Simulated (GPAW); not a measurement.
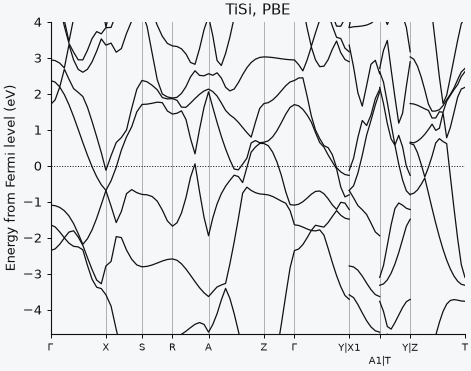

What does this figure show?

Band structure of TiSi, space group Cmmm (No. 65), 2 atoms in the primitive cell (a = 2.79 Å, b = 2.79 Å, c = 3.80 Å, α = 90.00°, β = 90.00°, γ = 98.76°). Level of theory: PBE, GPAW PAW data sets (gpaw-data 1.2.1), no spin polarisation, no spin-orbit coupling, 10×10×7 k mesh, 600 eV cutoff, Gaussian smearing of 0.01 eV; code GPAW. Energies are counted from the Fermi level.

A metal: bands cross the Fermi level along this path. At Z the nearest levels lie 0.79 eV below and 0.62 eV above the Fermi level.

The cell comes from a database of computed structures, and whether it is the stable form of this composition wasn't checked. Bands are joined in order of energy, so crossings between the computed points show as kinks or gaps. In reduced coordinates of the cell that was run, X is (0.434, 0.434, 0), S is (0, 0.5, 0), R is (0, 0.5, 0.5), A is (0.434, 0.434, 0.5), Z is (0, 0, 0.5), Y is (−0.5, 0.5, 0), X1 is (−0.434, 0.566, 0) and A1 is (−0.434, 0.566, 0.5).

Timing: the PBE band structure behind this (2 atoms in its input) took 47 s of wall time on one thread of Arm Neoverse V1. The host was shared with other jobs.
